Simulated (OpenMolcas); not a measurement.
GeH₂Cl₂O: single-point calculation (part 1 of 2)

GeH₂Cl₂O, computed with r2SCAN/cc-pVDZ, RKS (OpenMolcas 26.06).

A bond length was changed on purpose from its optimised value.

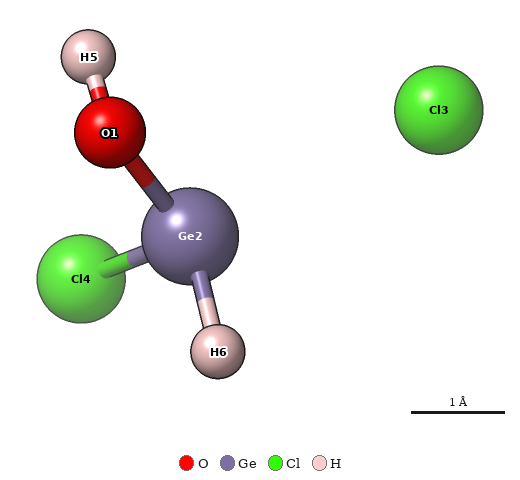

*The input geometry (ball-and-stick view, seen at a tilt; atoms are numbered from 1 in the order of the input). Sticks mark near contacts.*

**Input**
```
>>> EXPORT MOLCAS_PRINT=2

&GATEWAY
  BASLIB = $CurrDir
  COORD = input.xyz
  BASIS = cc-pVDZ
  GROUP = NoSym

&SEWARD
  GRIDINPUT
  Grid=UltraFine
  End of Grid

&SCF
  KSDFT = 2
  1.0 MGGA_X_R2SCAN
  1.0 MGGA_C_R2SCAN
  THRESHOLDS = 1e-10 1e-07 1e-07 1e-05
  PRORBITALS = 1 2
```

**File input.xyz**
```
6

O     -1.167923     1.647890    -0.635599
Ge    -1.072323     0.208090     0.357501
Cl     1.948500    -0.862600     0.421700
Cl    -2.259323    -1.343710    -0.508799
H     -0.880523     1.508890    -1.542399
H     -1.560923     0.561790     1.754301
```

Hardware: 1 thread of AMD EPYC (Zen 3), 128 GiB of memory available, shared host.

Launch command:
```bash
export MOLCAS_MEM=1860
pymolcas calc.input > calc.log
```

**Log**
```
--- Start Module: gateway ---

                                              &GATEWAY

                       available to each process: 1.9 GB of memory, 1 thread

 Basis Set     1 Label: O.CC-PVDZ
 Basis set is read from library:.
 basistype.tbl is not found

 Basis Set     2 Label: GE.CC-PVDZ
 Basis set is read from library:.
 basistype.tbl is not found

 Basis Set     3 Label: CL.CC-PVDZ
 Basis set is read from library:.
 basistype.tbl is not found

 Basis Set     4 Label: H.CC-PVDZ
 Basis set is read from library:.
 basistype.tbl is not found

++    Symmetry information:
      ---------------------

                    Character Table for C1

                             E
                    a        1  x, y, xy, Rz, z, xz, Ry, yz, Rx, I
--

++    Basis set information:
      ----------------------

      Basis set label: O.CC-PVDZ.........

      Electronic valence basis set:
      ------------------
      Associated Effective Charge   8.000000 au
      Associated Actual Charge      8.000000 au
      Nuclear Model: Point charge

      Shell  nPrim  nBasis  Cartesian Spherical Contaminant
         s       9       3        X
         p       4       2        X
         d       1       1                 X

      Basis set label: GE.CC-PVDZ.........

      Electronic valence basis set:
      ------------------
      Associated Effective Charge  32.000000 au
      Associated Actual Charge     32.000000 au
      Nuclear Model: Point charge

      Shell  nPrim  nBasis  Cartesian Spherical Contaminant
         s      14       5        X
         p      11       4        X
         d       6       2                 X

      Basis set label: CL.CC-PVDZ.........

      Electronic valence basis set:
      ------------------
      Associated Effective Charge  17.000000 au
      Associated Actual Charge     17.000000 au
      Nuclear Model: Point charge

      Shell  nPrim  nBasis  Cartesian Spherical Contaminant
         s      12       4        X
         p       8       3        X
         d       1       1                 X

      Basis set label: H.CC-PVDZ.........

      Electronic valence basis set:
      ------------------
      Associated Effective Charge   1.000000 au
      Associated Actual Charge      1.000000 au
      Nuclear Model: Point charge

      Shell  nPrim  nBasis  Cartesian Spherical Contaminant
         s       4       2        X
         p       1       1        X
--

++    Molecular structure info:
      -------------------------

                    ************************************************
                    **** Cartesian Coordinates / bohr, angstrom ****
                    ************************************************

     Center  Label                x              y              z                     x              y              z
        1      O1              -2.207055       3.114061      -1.201108             -1.167923       1.647890      -0.635599
        2      GE2             -2.026397       0.393233       0.675579             -1.072323       0.208090       0.357501
        3      CL3              3.682131      -1.630078       0.796898              1.948500      -0.862600       0.421700
        4      CL4             -4.269502      -2.539244      -0.961491             -2.259323      -1.343710      -0.508799
        5      H5              -1.663947       2.851389      -2.914712             -0.880523       1.508890      -1.542399
        6      H6              -2.949717       1.061629       3.315148             -1.560923       0.561790       1.754301

                    ***************************************
                    *    InterNuclear Distances / bohr    *
                    ***************************************

               1 O1            2 GE2           3 CL3           4 CL4           5 H5            6 H6
    1 O1       0.000000
    2 GE2      3.310211        0.000000
    3 CL3      7.821853        6.057706        0.000000
    4 CL4      6.022538        4.038680        8.194326        0.000000
    5 H5       1.816700        4.366244        7.901908        6.297849        0.000000
    6 H6       5.016034        2.875170        7.587377        5.744368        6.608147        0.000000

                    *******************************************
                    *    InterNuclear Distances / angstrom    *
                    *******************************************

               1 O1            2 GE2           3 CL3           4 CL4           5 H5            6 H6
    1 O1       0.000000
    2 GE2      1.751688        0.000000
    3 CL3      4.139146        3.205600        0.000000
    4 CL4      3.186990        2.137178        4.336251        0.000000
    5 H5       0.961356        2.310517        4.181509        3.332678        0.000000
    6 H6       2.654371        1.521474        4.015067        3.039789        3.496881        0.000000
--

            Nuclear Potential Energy            411.73347460 au

--- Stop Module: gateway /rc=_RC_ALL_IS_WELL_ ---

--- Start Module: seward ---

                                              &SEWARD

                       available to each process: 1.9 GB of memory, 1 thread

               SEWARD will generate:
                  Multipole Moment integrals up to order  2
                  Kinetic Energy integrals
                  Nuclear Attraction integrals (point charge)
                  One-Electron Hamiltonian integrals
                  Velocity integrals
                  Orbital angular momentum around ( -1.2991  -0.3891   0.1568 )
                  Velocity quadrupole around ( -1.2991  -0.3891   0.1568 )
                  Two-Electron Repulsion integrals

                   Integrals are discarded if absolute value <: 1.00E-14
                   Integral cutoff threshold is set to       <: 1.00E-16

            Nuclear Potential Energy            411.73347460 au

      Basis set specifications :
      Symmetry species         a
      Basis functions           87

--- Stop Module: seward /rc=_RC_ALL_IS_WELL_ ---
--- Module seward spent 3 seconds ---

--- Start Module: scf ---

                                                &SCF

                       available to each process: 1.9 GB of memory, 1 thread

 ###############################################################################
 ###     Minimized-density-differences option turned off!                    ###
 ###############################################################################
++    Input section:
      --------------

      Header of the integral files:

      Cartesian coordinates in angstrom:
      -----------------------------------------------------
      No.  Label        X            Y            Z
      -----------------------------------------------------
       1   O1        -1.16792300   1.64789000  -0.63559900
       2   GE2       -1.07232300   0.20809000   0.35750100
       3   CL3        1.94850000  -0.86260000   0.42170000
       4   CL4       -2.25932300  -1.34371000  -0.50879900
       5   H5        -0.88052300   1.50889000  -1.54239900
       6   H6        -1.56092300   0.56179000   1.75430100
      -----------------------------------------------------
      Nuclear repulsion energy =  411.73347460
--

++    Orbital specifications:
      -----------------------

      Symmetry species               1
                                     a
      Frozen orbitals                0
      Occupied orbitals             38
      Secondary orbitals            49
      Deleted orbitals               0
      Total number of orbitals      87
      Number of basis functions     87
--

      Molecular charge                           0.000

      Numerical integration parameters
      --------------------------------
      Radial quadrature type:                         MHL
      Size of radial grid:                            99
      Lebedev angular grid:                           41
      Angular grid pruned with the crowding factor:  1.00E+10
                                 and fading factor:  1.00E+01
      Screening threshold for integral computation:   1.00E-11
      Radial quadrature accuracy:                     1.00E-25
      Maximum batch size:                             128
      AO values are stored on disk
      The same grid will be used for all iterations.

      DFT functional specifications
      -----------------------------
      Using Libxc version: 6.2.2
      Please cite the following reference:
      S. Lehtola, C. Steigemann, M. J.T. Oliveira, and M. A.L. Marques.,  SoftwareX 7, 1–5 (2018) doi:10.1016/j.softx.2017.11.002

++    Optimization specifications:
      ----------------------------

      SCF Algorithm: Conventional
      D(i)-D(i-1) density differences are used
      Number of density matrices in core                 5
      Maximum number of NDDO SCF iterations            400
      Maximum number of HF SCF iterations              400
      Threshold for SCF energy change             1.00E-10
      Threshold for density matrix                1.00E-07
      Threshold for Fock matrix                   1.00E-07
      Threshold for linear dependence             1.00E-09
      Threshold at which DIIS is turned on        1.50E-01
      Maximum depth in the DIIS procedure                5
      Maximum depth in the BFGS Hessian update          30
      Threshold at which QNR/C2DIIS is turned on  7.50E-02
      Threshold for Norm(delta) (QNR/C2DIIS)      1.00E-05
      All orbitals punched on: SCFORB
--

      Input vectors read from INPORB
      Orbital file label: *Guess orbitals

++ Convergence information
                                   [...]      iterations: Energy and convergence statistics

Iter     Tot. [...]      One-elec.       Two-elec.     Energy      Max Dij or  Max Fij      DNorm      TNorm      AccCon     Time
         Energy          Energy          Energy        Change      Delta Norm                                                in Sec.

 The total and one-electron energies are shifted by a value of      3000. a.u.
```

Cost: the OpenMolcas run behind this (6 atoms in its input) took 44 s of wall time on one thread of AMD EPYC 7R43 (Zen 3). The machine was shared with other jobs, which can slow a run.
